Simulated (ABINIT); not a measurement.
# Hf: phonon dispersion

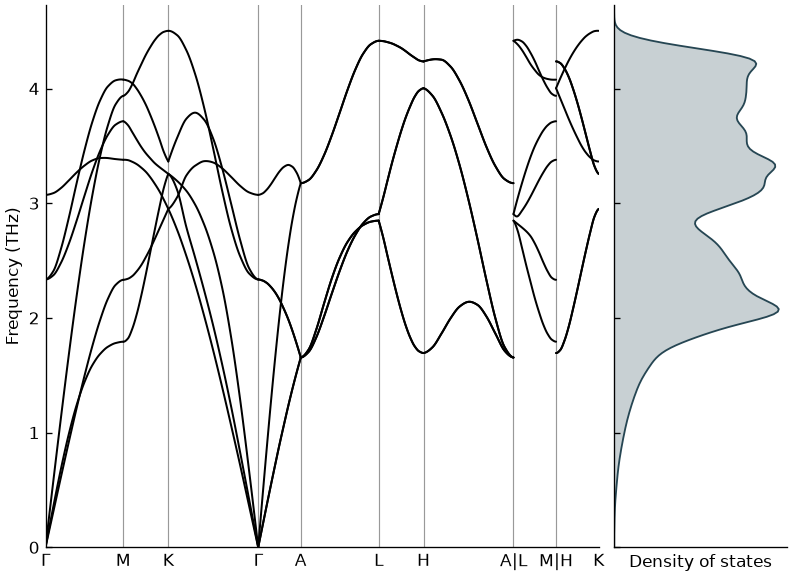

Hafnium (Hf, space group P6₃/mmc, No. 194), with a = 3.205 Å and c = 5.074 Å. The phonons were computed with PBE in ABINIT from force constants that density-functional perturbation theory gave on 3 × 3 × 2 wavevectors, at the computed lattice constants. The density of states beside it is slightly smoothed.

With two atoms in the primitive cell there are six branches, three of them acoustic. Next to Γ, towards M, the slopes of the three acoustic branches are 1.7, 2.0 and 3.2 km/s; these are the speeds of sound in that direction. Along Γ–A, for example, the two lowest branches coincide: they are the transverse acoustic pair, which reaches 1.65 THz at A. At 300 K the thermal energy kT corresponds to 6.25 THz; the harmonic heat capacity then reaches 98 % of the classical 3R per mole of atoms.

| point | frequencies (THz) |
| --- | --- |
| Γ | 0.00 (3×), 2.34 (2×), 3.07 |
| M | 1.79, 2.33, 3.38, 3.71, 3.94, 4.08 |
| K | 2.95 (2×), 3.26 (2×), 3.36, 4.50 |
| A | 1.65 (4×), 3.17 (2×) |
| L | 2.85 (2×), 2.90 (2×), 4.42 (2×) |
| H | 1.69 (2×), 4.00 (2×), 4.24 (2×) |

Wall times in the study that this comes from, which may hold more runs than are used here (ABINIT, PBE, Hf, 2 atoms, k-mesh 12×12×6, cutoff 25 Ha), on shared hosts:

| run | q-mesh | hardware | wall time |
| --- | --- | --- | --- |
| single point | – | 8 MPI ranks of Arm Neoverse V1 | 16 s |
| phonons by linear response | 3×3×2 | 8 MPI ranks of Arm Neoverse V1 | 27 min |
| phonon dispersion | 3×3×2 | 1 thread of Arm Neoverse V1 | 0.53 s |

Each time is that of one step. Some steps read the files of earlier runs, which need not all be listed here.
